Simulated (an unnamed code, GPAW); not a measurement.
## Polarisability and absorbance of two-dimensional Te2Au (model structure)

Wanted: the polarisability per area and the absorbance of a Te2Au (model structure) sheet. The cell was made here by substitution or stacking, whether or not such a phase is known. The cell is first relaxed with the unnamed code.

Main program and level: GPAW 26.7.0; DFT, RPBE, plane-wave PAW (GPAW data sets), scalar-relativistic, RPA, optical limit.

## 1. The structure

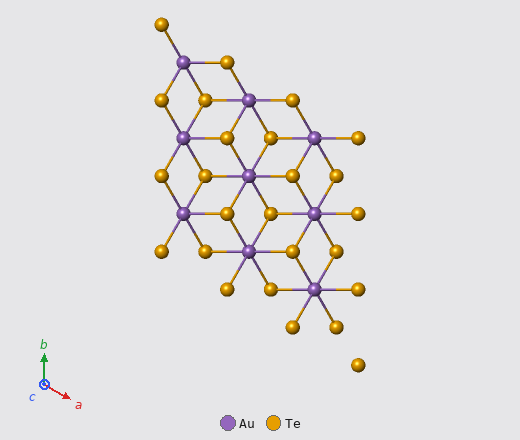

The starting structure, seen from above (gold purple, tellurium orange). 3×3×1 cells are drawn. Bonds to atoms that aren't drawn are left out. Some periodic images of atoms are drawn too.

The cell holds 3 atoms: 1 Au and 2 Te. Its edges and angles: a = 4.029 Å, b = 4.029 Å, c = 29.452 Å, α = 90.0°, β = 90.0°, γ = 120.0°. All Cu replaced by Au in a single layer of CuTe2. Vacuum lies along c. The height across the vacuum is the one that the program set for its solve, not the one typed.

## 2. Relaxation

Spectra hang on bond lengths, so the cell is first brought to its minimum.

This step: DFT, RPBE, plane-wave PAW, default files, scalar-relativistic, relaxation (unnamed code).

Input file input.yaml:

```yaml
crystal:
  lattice:
    - [4.0289933218, -5.8e-09, 0.0]
    - [-2.0144966559, 3.4892105713, 0.0]
    - [0.0, 0.0, 18.80137637]
  atoms:
    - { symbol: Au, position: [0.3333333333, 0.6666666667, 0.5] }
    - { symbol: Te, position: [0.0, 0.0, 0.57515659] }
    - { symbol: Te, position: [0.6666666667, 0.3333333333, 0.42484341] }
  periodic: [true, true, false]
kpoints:
  mp_grid: { grid: [7, 7, 1] }
scf:
  occupations: { method: fermi_dirac, width: 0.05 }
hamiltonian:
  xc: rpbe
output:
  forces: true
  stress: true
relax:
  f_tol: 0.02
  max_steps: 50
  cell: {}
```

Launch:

```
dft run input.yaml --threads 1 --pin off --max-ram 4096MiB --backend cpu --events-out ev --progress --plain --runs-dir out
```

Numbers of over 12 decimals in the logs are rounded to 6 here.

Output:

```text
Warning: crystal.periodic: the lattice vector that does not repeat stood 0.000° off the slab's normal, 18.801 Å along it as the deck builds it. The run solves the slab on a vector along the normal, 29.452 Å long, with every atom where it was (on the deck's vector they left 15.98 Å outside them, and the widest stretch free of ions among them is 1.41 Å). A fractional position that the run reports is one of the run's ce [...]
crystal.periodic: the lattice vector that does not repeat stood 0.000° off the slab's normal, 18.801 Å along it as the deck builds it. The run solves the slab on a vector along the normal, 29.452 Å long, with every atom where it was (on the deck's vector they left 15.98 Å outside them, and the widest stretch free of ions among them is 1.41 Å). A fractional position that the run reports is one of the run's cell, which [...]
Engine: dft, aarch64-unknown-linux-gnu
Pseudopotentials: kind: paw
Pseudopotential: Au, paw, valence charge 19, recommended cutoff 420 eV (normal), Au.paw
Pseudopotential: Te, paw, valence charge 16, recommended cutoff 420 eV (normal), Te.paw
Functional definition: RPBE
  parameter kappa = 0.804
  parameter beta = 0.066725
  exchange = rpbe_x(kappa = kappa, mu = beta*pi^2/3)
  correlation = pbe_c(beta = beta)
Crystal: 3 atoms, lattice volume = 414.039 Å³
Basis set: ecut = 420 eV, 8103 PW (Γ), exchange–correlation on 54×54×400 points (8 copies of the dense FFT grid, shifted against one another)
Bands: 31, of which v1, the nominal top of the filled ones, is band 26 counted from 1 (25 counted from 0)
Symmetry: 12 space group operations
Space group: P-3m1 (ITA 164), of the structure as read, at distance tolerance 7.5e-5 Å
k-points: 8 of 49
Non-local potential: Au, projectors of the file, l = 0: 3, l = 1: 2, l = 2: 2, l = 3: 1
Non-local potential: Te, projectors of the file, l = 0: 2, l = 1: 2, l = 2: 2, l = 3: 2
PAW form: soft (Blöchl's): semilocal exchange-correlation on the pseudo side does not see the compensation charge
PAW frozen core: Au, regenerated for the run's functional, and the local potential with it (the file was generated under x = pbe(κ = 0.804, μ = 0.219515), c = pbe(β = 0.066725))
PAW frozen core: Te, regenerated for the run's functional, and the local potential with it (the file was generated under x = pbe(κ = 0.804, μ = 0.219515), c = pbe(β = 0.066725))
PAW one-centre angular grid: Au, 590 points (default); XC on 64 Gauss nodes
PAW one-centre angular grid: Te, 590 points (default); XC on 64 Gauss nodes
Initial density: superposition of atomic densities (neutral atoms: chi_scale 0, normalization atom), corrected by the library's trained network
Initial wavefunctions: pseudopotential atomic-orbital guess
Functional: x = rpbe, c = pbe(β = 0.066725)
SCF iter   1: F=—  HF=-27140.578999 eV  |F-HF|=—  |Δ(HF+E_count)|=         —  Δρ=9.55e-4  dr2=4.23e-3  ethr=1.77e-3  ⟨swp⟩=15.5  Hψ=1779  notcnv=0
preconditioner: auto → LDOS  [metal: Δε(μ)=0.099 eV  Ē_g=9.185 eV  σ=0.050 eV  W_gap=0.44  n_scr=60 (ndim 8)  ℏωp=8.8 eV  f_vac=0.766  D(μ)=3.71/eV (n_scr^D=10)  β→1.0]
SCF iter   2: F=—  HF=-27140.577207 eV  |F-HF|=—  |Δ(HF+E_count)|=   1.79e-3  Δρ=4.83e-4  dr2=9.46e-4  ethr=8.30e-6  ⟨swp⟩=4.1  Hψ=787  notcnv=0
SCF iter   3: F=—  HF=-27140.577176 eV  |F-HF|=—  |Δ(HF+E_count)|=   3.18e-5  Δρ=1.84e-4  dr2=2.80e-4  ethr=1.86e-6  ⟨swp⟩=2.9  Hψ=516  notcnv=0
SCF iter   4: F=—  HF=-27140.577170 eV  |F-HF|=—  |Δ(HF+E_count)|=   5.90e-6  Δρ=6.13e-5  dr2=2.63e-5  ethr=5.50e-7  ⟨swp⟩=2.9  Hψ=481  notcnv=0
SCF iter   5: F=—  HF=-27140.577159 eV  |F-HF|=—  |Δ(HF+E_count)|=   1.08e-5  Δρ=1.99e-5  dr2=4.86e-6  ethr=5.15e-8  ⟨swp⟩=2.9  Hψ=503  notcnv=0
SCF iter   6: F=—  HF=-27140.577161 eV  |F-HF|=—  |Δ(HF+E_count)|=   2.42e-6  Δρ=5.10e-6  dr2=2.26e-7  ethr=9.54e-9  ⟨swp⟩=3.9  Hψ=533  notcnv=0
SCF iter   7: F=-27140.577162 eV  HF=-27140.577162 eV  |F-HF|=7.85e-8  |Δ(HF+E_count)|=   6.18e-7  Δρ=1.15e-6  dr2=9.55e-9  ethr=1.96e-10  ⟨swp⟩=7.1  Hψ=1075  notcnv=0
SCF 1 converged in 7 iterations: F = -27140.577162 eV  dr2 = 9.55e-9
  greatest PAW one-centre occupation: 1.000 electrons in one spin orbital (limit 2), on the Au atom at site 0 (counted from 0), in its partial waves of l = 0
relax step   1: F+E_penalty+E_count = -27140.57716210 eV  Δ(F+E_penalty+E_count) = +0.000e0 eV  max|allowed force component| = 1.445e0 eV/Å  Δτ_max = 0.0000 Å  P = +4.513 N/m  Ω = 414.039 Å³  fix = [c, alpha, beta]  reactions: c +0.000 N/m  (7 SCF iters, dr2 threshold 1.00e-7 eV, accepted)
Crystal: 3 atoms, lattice volume = 420.522 Å³
Basis set: ecut = 420 eV, 8199 PW (Γ), exchange–correlation on 54×54×400 points (8 copies of the dense FFT grid, shifted against one another)
Initial density: handed on by an earlier stage of this run
Initial wavefunctions: those handed on with the density
iter 1 solved again at ethr=1.76e-4 eV; its pass at ethr=3.10e-3 eV (dr2=9.00e-2 eV) is discarded
SCF iter   1: F=—  HF=-27140.811989 eV  |F-HF|=—  |Δ(HF+E_count)|=         —  Δρ=3.92e-3  dr2=9.43e-2  ethr=1.76e-4  ⟨swp⟩=2.2  Hψ=1879  notcnv=0
preconditioner: auto → LDOS  [insulator: Δε(μ)=0.228 eV  Ē_g=8.633 eV  σ=0.050 eV  W_gap=0.81  n_scr=58 (ndim 8)  ℏωp=8.7 eV  f_vac=0.752  D(μ)=2.11/eV (n_scr^D=8)  ε∞_Penn≈2.0  β→1.0]
SCF iter   2: F=—  HF=-27140.800996 eV  |F-HF|=—  |Δ(HF+E_count)|=   1.10e-2  Δρ=1.54e-3  dr2=1.13e-2  ethr=1.76e-4  ⟨swp⟩=4.6  Hψ=647  notcnv=0
SCF iter   3: F=—  HF=-27140.801570 eV  |F-HF|=—  |Δ(HF+E_count)|=   5.74e-4  Δρ=8.09e-4  dr2=5.17e-3  ethr=2.22e-5  ⟨swp⟩=3.4  Hψ=593  notcnv=0
SCF iter   4: F=—  HF=-27140.800562 eV  |F-HF|=—  |Δ(HF+E_count)|=   1.01e-3  Δρ=2.94e-4  dr2=7.02e-4  ethr=1.01e-5  ⟨swp⟩=3.8  Hψ=540  notcnv=0
SCF iter   5: F=—  HF=-27140.800398 eV  |F-HF|=—  |Δ(HF+E_count)|=   1.65e-4  Δρ=6.75e-5  dr2=4.65e-5  ethr=1.38e-6  ⟨swp⟩=2.2  Hψ=413  notcnv=0
SCF iter   6: F=—  HF=-27140.800382 eV  |F-HF|=—  |Δ(HF+E_count)|=   1.58e-5  Δρ=9.39e-6  dr2=6.18e-7  ethr=9.13e-8  ⟨swp⟩=3.0  Hψ=476  notcnv=0
SCF iter   7: F=-27140.800382 eV  HF=-27140.800382 eV  |F-HF|=4.43e-8  |Δ(HF+E_count)|=   2.46e-7  Δρ=2.36e-6  dr2=2.13e-8  ethr=5.88e-10  ⟨swp⟩=7.2  Hψ=1096  notcnv=0
SCF 2 converged in 7 iterations: F = -27140.800382 eV  dr2 = 2.13e-8
relax step   2: F+E_penalty+E_count = -27140.80038207 eV  Δ(F+E_penalty+E_count) = -2.232e-1 eV  max|allowed force component| = 2.859e-1 eV/Å  Δτ_max = 0.1950 Å  P = -0.571 N/m  Ω = 420.522 Å³  energy of the carried Pulay correction = -2.862e-4 eV  fix = [c, alpha, beta]  reactions: c -0.000 N/m  (7 SCF iters, dr2 threshold 3.00e-7 eV, accepted)
Crystal: 3 atoms, lattice volume = 421.867 Å³
Basis set: ecut = 420 eV, 8211 PW (Γ), exchange–correlation on 54×54×400 points (8 copies of the dense FFT grid, shifted against one another)
iter 1 solved again at ethr=3.60e-6 eV; its pass at ethr=3.10e-3 eV (dr2=1.84e-3 eV) is discarded
SCF iter   1: F=—  HF=-27140.812929 eV  |F-HF|=—  |Δ(HF+E_count)|=         —  Δρ=6.63e-4  dr2=1.84e-3  ethr=3.60e-6  ⟨swp⟩=4.0  Hψ=1663  notcnv=0
preconditioner: auto → LDOS  [insulator: Δε(μ)=0.232 eV  Ē_g=8.615 eV  σ=0.050 eV  W_gap=0.81  n_scr=58 (ndim 8)  ℏωp=8.7 eV  f_vac=0.757  D(μ)=2.17/eV (n_scr^D=8)  ε∞_Penn≈2.0  β→1.0]
SCF iter   2: F=—  HF=-27140.812697 eV  |F-HF|=—  |Δ(HF+E_count)|=   2.33e-4  Δρ=2.17e-4  dr2=2.71e-4  ethr=3.60e-6  ⟨swp⟩=3.0  Hψ=491  notcnv=0
SCF iter   3: F=—  HF=-27140.812734 eV  |F-HF|=—  |Δ(HF+E_count)|=   3.77e-5  Δρ=1.13e-4  dr2=1.01e-4  ethr=5.31e-7  ⟨swp⟩=3.1  Hψ=554  notcnv=0
SCF iter   4: F=—  HF=-27140.812718 eV  |F-HF|=—  |Δ(HF+E_count)|=   1.63e-5  Δρ=3.52e-5  dr2=1.12e-5  ethr=1.98e-7  ⟨swp⟩=2.5  Hψ=423  notcnv=0
SCF iter   5: F=—  HF=-27140.812717 eV  |F-HF|=—  |Δ(HF+E_count)|=   1.36e-6  Δρ=7.08e-6  dr2=7.83e-7  ethr=2.20e-8  ⟨swp⟩=3.0  Hψ=495  notcnv=0
SCF iter   6: F=-27140.812717 eV  HF=-27140.812717 eV  |F-HF|=2.81e-9  |Δ(HF+E_count)|=   3.58e-7  Δρ=2.18e-6  dr2=3.41e-8  ethr=5.88e-10  ⟨swp⟩=7.1  Hψ=1047  notcnv=0
SCF 3 converged in 6 iterations: F = -27140.812717 eV  dr2 = 3.41e-8
relax step   3: F+E_penalty+E_count = -27140.81271723 eV  Δ(F+E_penalty+E_count) = -1.234e-2 eV  max|allowed force component| = 5.523e-2 eV/Å  Δτ_max = 0.0386 Å  P = -0.065 N/m  Ω = 421.867 Å³  energy of the carried Pulay correction = -3.450e-4 eV  fix = [c, alpha, beta]  reactions: c -0.000 N/m  (6 SCF iters, dr2 threshold 3.00e-7 eV, accepted)
[...]
relax step   4: F+E_penalty+E_count = -27140.81321158 eV  Δ(F+E_penalty+E_count) = -4.944e-4 eV  max|allowed force component| = 4.124e-3 eV/Å  Δτ_max = 0.0108 Å  P = +0.041 N/m  Ω = 422.718 Å³  energy of the carried Pulay correction = -3.821e-4 eV  fix = [c, alpha, beta]  reactions: c +0.000 N/m  (5 SCF iters, dr2 threshold 1.91e-7 eV, accepted)
Basis set: ecut = 420 eV, 8247 PW (Γ), exchange–correlation on 60×60×400 points (8 copies of the dense FFT grid, shifted against one another)
Initial wavefunctions: pseudopotential atomic-orbital guess (no wavefunctions were taken with the density)
iter 1 solved again at ethr=1.69e-6 eV; its pass at ethr=3.10e-3 eV (dr2=8.62e-4 eV) is discarded
SCF iter   1: F=—  HF=-27140.809488 eV  |F-HF|=—  |Δ(HF+E_count)|=         —  Δρ=9.93e-5  dr2=1.85e-6  ethr=1.69e-6  ⟨swp⟩=5.1  Hψ=2448  notcnv=0
eigensolver tolerance schedule: the retry pair's looser diagonalisation over-reported the residual by 465.61 of it (diagonalisation noise at 0.34 of the residual, at the tolerance the schedule requests for it); recorded, not acted on — ethr = c·dr2/N_el stays at c = 1.0e-1
preconditioner: auto → LDOS  [insulator: Δε(μ)=0.216 eV  Ē_g=8.635 eV  σ=0.050 eV  W_gap=0.78  n_scr=58 (ndim 8)  ℏωp=8.7 eV  f_vac=0.757  D(μ)=2.33/eV (n_scr^D=8)  ε∞_Penn≈2.0  β→1.0]
SCF iter   2: F=—  HF=-27140.813576 eV  |F-HF|=—  |Δ(HF+E_count)|=   4.09e-3  Δρ=6.30e-6  dr2=9.39e-7  ethr=3.62e-9  ⟨swp⟩=4.9  Hψ=778  notcnv=0
SCF iter   3: F=—  HF=-27140.813548 eV  |F-HF|=—  |Δ(HF+E_count)|=   2.77e-5  Δρ=4.09e-6  dr2=6.52e-8  ethr=1.84e-9  ⟨swp⟩=3.0  Hψ=395  notcnv=0
SCF iter   4: F=—  HF=-27140.813573 eV  |F-HF|=—  |Δ(HF+E_count)|=   2.48e-5  Δρ=2.15e-6  dr2=2.53e-8  ethr=1.28e-10  ⟨swp⟩=3.5  Hψ=581  notcnv=0
SCF iter   5: F=—  HF=-27140.813573 eV  |F-HF|=—  |Δ(HF+E_count)|=   9.24e-8  Δρ=2.00e-7  dr2=9.21e-10  ethr=4.96e-11  ⟨swp⟩=2.8  Hψ=430  notcnv=0
SCF iter   6: F=—  HF=-27140.813573 eV  |F-HF|=—  |Δ(HF+E_count)|=   1.11e-8  Δρ=1.03e-7  dr2=6.04e-11  ethr=1.81e-12  ⟨swp⟩=4.0  Hψ=504  notcnv=0
SCF iter   7: F=-27140.813573 eV  HF=-27140.813573 eV  |F-HF|=3.50e-9  |Δ(HF+E_count)|=   3.52e-8  Δρ=3.02e-8  dr2=6.08e-12  ethr=1.00e-12  ⟨swp⟩=9.8  Hψ=1447  notcnv=0
SCF 5 converged in 7 iterations: F = -27140.813573 eV  dr2 = 6.08e-12
relax step   5: F+E_penalty+E_count = -27140.81357314 eV  Δ(F+E_penalty+E_count) = -3.616e-4 eV  max|allowed force component| = 4.072e-3 eV/Å  Δτ_max = 0.0000 Å  P = +0.039 N/m  Ω = 422.718 Å³  fix = [c, alpha, beta]  reactions: c +0.000 N/m  stress off target by 3.87e-2 N/m on what of the cell is left free  SCF on the basis re-selected at this cell (its energy is not comparable with the rows above)  (7 SCF iters)
basis re-selected at this cell: Δ(F+E_penalty+E_count) = -3.616e-4 eV, ΔP = -0.002 N/m vs the last step (what re-selecting the basis moved, of the pressure what is left beyond the Pulay correction that the steps carried, after the strain that the cell walked since its last selection, with what the two solves' SCF thresholds leave and, on support functions, any second-order correction that the steps lacked; it is no measure of the basis error at this ecutwfc). The dense FFT grid was sized anew with the basis: this SCF ran on 30×30×200 points, the steps before it on 27×27×200, so part of this shift can come from that change (see relax.cell in the input reference). [rest of the remark cut]
SCF converged after 7 iterations
Free energy (F): -27140.813573 eV
Harris-Foulkes:  -27140.813573 eV  (|F-HF|=3.50e-9)
Internal energy: -27140.790669 eV  (E = F + TS)
E sigma→0 (E₀):  -27140.802121 eV
Entropy (-TS):   -0.022904 eV (-7.635 meV/atom)
Fermi energy:    -4.566551 eV
--- Per-component energies (eV) ---
  E_band       = -1652.806626
  E_kinetic    = 961.112790
  E_local      = -100538.518060  (includes V_loc(G=0)·N_el)
  E_nonlocal   = -550.963015
  E_hartree    = 50036.905495
  E_xc         = -475.402301
  E_vxc        = -480.603506  (∫ρ·V_xc dr)
  E_paw        = -19061.759323  (= ΣΔE_a)
  E_vpaw       = -1117.646659  (= ΣTr[D̂ρ^β])
  E_aug_tail   = 0.001014  (compensation charges beyond the density's cutoff)
  E_ewald      = 42487.957905
  E_core_change = -0.125173  (= ΣΔE_core)
  E_smearing   = -0.022904  (= −TS)
  E_closure    = -0.000000  (closes the sum)
  Σ components = -27140.813573   (vs F -27140.813573, Δ=0.00e0)
--- Forces (eV/Å), atoms counted from 1 ---
  atom   1  Au    -0.00000000     0.00000000     0.00000000
  atom   2  Te    -0.00000000     0.00000000     0.00407162
  atom   3  Te     0.00000000    -0.00000000    -0.00407162
  max |Σ_I F_I| component: 8.67e-19 eV/Å
--- 2D stress c σ (N/m, compression-positive) ---
        0.038748       0.000000      -0.000000
        0.000000       0.038748       0.000000
       -0.000000       0.000000       0.000000
  P = ½ c Tr σ = 0.0387 N/m
--- Relaxed structure (4 steps of the walk, 4 accepted, 1 SCFs on fresh bases) ---
  F+E_penalty+E_count = -27140.81357314 eV   max|allowed force component| = 4.072e-3 eV/Å   (the final SCF, on the basis selected at the relaxed cell)
  cell:  # Å, volume = 422.7179 Å³
    - [4.071001, -5.8470857978710805e-9, 0]
    - [-2.035500, 3.525590, 0]
    - [0, 0, 29.452189]
  atoms:
    - { symbol: Au, position: [0.333333, 0.666667, 0.319185] }
    - { symbol: Te, position: [0, -2.3149582571387085e-18, 0.372103] }
    - { symbol: Te, position: [0.666667, 0.333333, 0.266267] }
```

Wall time 28 s (1 thread of Arm Neoverse V2, shared host); peak memory 0.57 GiB.

With the open boundary the program solves in a cell lengthened to 29.5 Å along the normal; volumes below are of that cell.

The steps of the relaxation:

```
step  energy less that of the first step (eV)  largest force component (eV/Å)  volume (Å³)
   1                                   0.0000                          1.4448       414.04
   2                                  -0.2232                          0.2859       420.52
   3                                  -0.2356                          0.0552       421.87
   4                                  -0.2360                          0.0041       422.72
  5*                                  -0.2364                          0.0041       422.72
```

Relaxation steps marked * repeat the geometry before them on a plane-wave basis chosen anew for their cell, so energy and pressure can jump there.

Forces are held to the 12 operations that the run works with; a distortion that breaks them can't arise in this run.

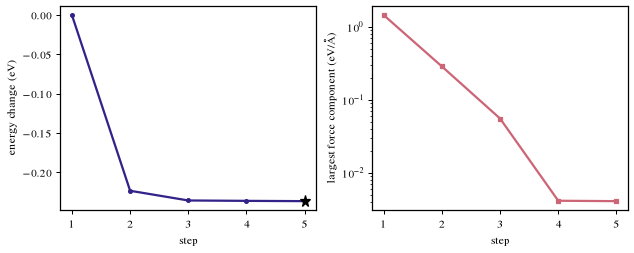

Energy and largest force along the relaxation. Stars mark steps on a basis chosen anew.

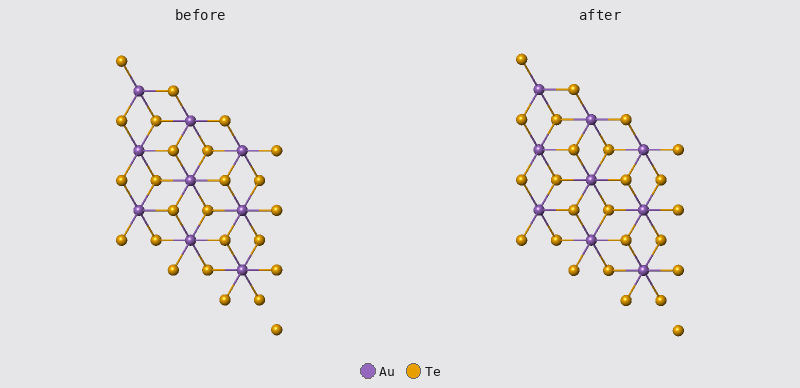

Before and after, at one scale. Bonds to atoms that aren't drawn are left out.

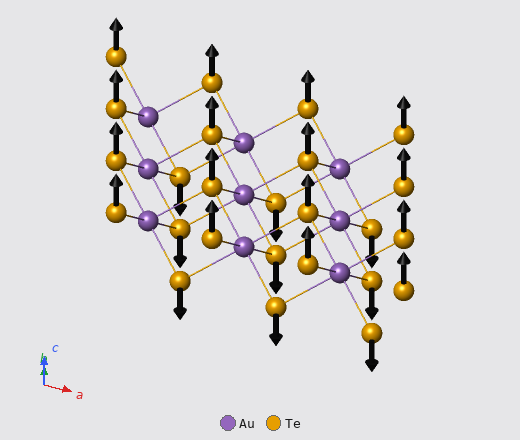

Displacements in the relaxation, exaggerated, measured against the changing cell; the longest in the cell stands for 0.15 Å. Bonds to atoms that aren't drawn are left out. 3×3×1 cells are drawn. Some periodic images of atoms are drawn too.

```
cell as run  before  after  change
      a (Å)   4.029  4.071  +1.0 %
      b (Å)   4.029  4.071  +1.0 %
```

The atoms that moved most (Å, along periodic axes as changes of fractional coordinates times the final cell, across vacuum about the mean position):

```
atom     dx     dy      dz  length
 Te3  0.000  0.000  -0.146   0.146
 Te2  0.000  0.000   0.146   0.146
```

The relaxed structure:

```cif
data_structure
_symmetry_space_group_name_H-M 'P 1'
_symmetry_Int_Tables_number 1
_cell_length_a 4.0710
_cell_length_b 4.0710
_cell_length_c 29.4522
_cell_angle_alpha 90.000
_cell_angle_beta 90.000
_cell_angle_gamma 120.000
_cell_volume 422.72
loop_
_atom_site_label
_atom_site_type_symbol
_atom_site_fract_x
_atom_site_fract_y
_atom_site_fract_z
_atom_site_occupancy
Au1 Au 0.33333 0.66667 0.31918 1
Te2 Te 0.00000 0.00000 0.37210 1
Te3 Te 0.66667 0.33333 0.26627 1
```

The relaxation ends with a largest force component of 0.0041 eV/Å.

(Continued in part 2 of 2.)

[Machine, clock and banner lines and Python warnings are left out of the logs.]

[Logs are printed without paths, hosts, clocks, repeated set-up lines and the standing remarks that a program may print on its own settings, such as how far it seeks lower states.]

[Hosts, paths, dates, database ids (printed as entryN), source tags and the programs' standing remarks are cut or masked in the printed files.]
